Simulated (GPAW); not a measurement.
# The O K absorption edge of MgO

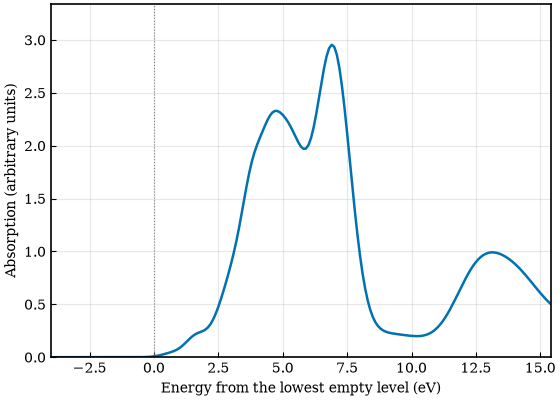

Periclase (MgO), cubic, space group Fm3̄m (No. 225), a = 4.217 Å. The nearest neighbours of the O atom in question are six Mg at 2.11 Å. The O K edge was computed with PBE in GPAW, from dipole transitions into the empty bands. One of the 16 atoms of the repeated cell carries a full core hole. Each line is drawn as a Gaussian of 0.9 eV full width that widens to 3.5 eV at 25 eV.

Since the electron starts in a 1s level, only empty states of p character at the O atom show. The curve peaks 6.9 eV above the lowest empty level, with others at 4.7 eV and 13.1 eV (79 % and 34 % of its height). It climbs through half its greatest height at 3.5 eV. Only 6.0 Å part a hole from its images, so a larger cell could change the shape somewhat.

Run times and hardware (GPAW, PBE, MgO, cutoff 500 eV), all on 1 thread of Arm Neoverse V2, shared host:

| run | atoms | k-mesh | spectrum's k-mesh | empty bands | core hole | wall time |
| --- | --- | --- | --- | --- | --- | --- |
| SCF | 2 | 10×10×10 | – | – | – | 5.1 s |
| core-level spectrum | 16 | 4×4×4 | 5×5×5 | 92 | FCH | 3.7 min |
